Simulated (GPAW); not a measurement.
# Monolayer ZrHCl: bands and energy distribution curves

A single sheet of ZrHCl, cut from the crystal (space group P3̄m1), with relaxed atoms (a = 3.359 Å in the plane). On the left, the states along lines of the zone; on the right, cuts at fixed wave vector, each scaled to its own maximum. Computed with LDA in GPAW (a plane-wave cutoff of 500 eV and 12 × 12 × 1 k-points). Zero is the Fermi level.

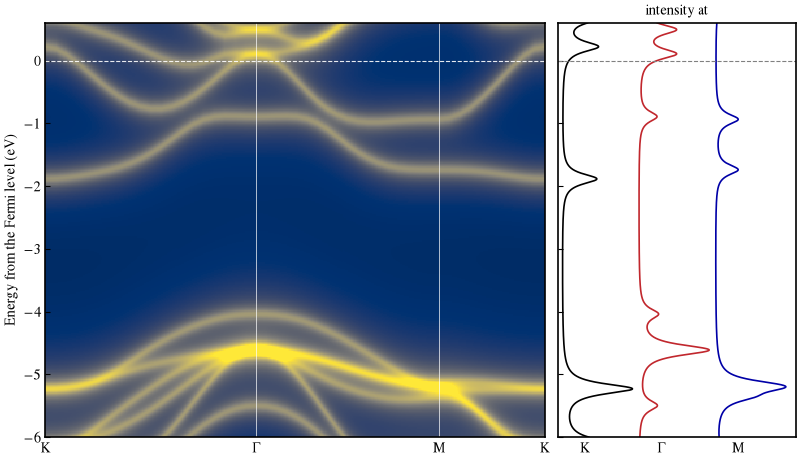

Bands cross the Fermi level on this path, so the sheet is a metal in this calculation. The curve at K has its uppermost filled peaks at −1.89 and −5.23 eV.

For this picture levels are drawn 200 meV wide (full width at half height), and joined by number between the computed points, so a crossing can look like a narrow gap; bright means much weight. No photoemission matrix elements are included. Photoemission itself sees only the part below zero. Whether ZrHCl takes this crystal structure at room conditions isn't tested here. The run leaves spins out, which could split the bands at the Fermi level. Spin–orbit coupling is left out.

Run time: 2.3 min on 4 MPI ranks of Arm Neoverse V1, shared host (GPAW, SCF and bands, LDA, ZrHCl, 6 atoms, k-mesh 12×12×1, cutoff 500 eV).
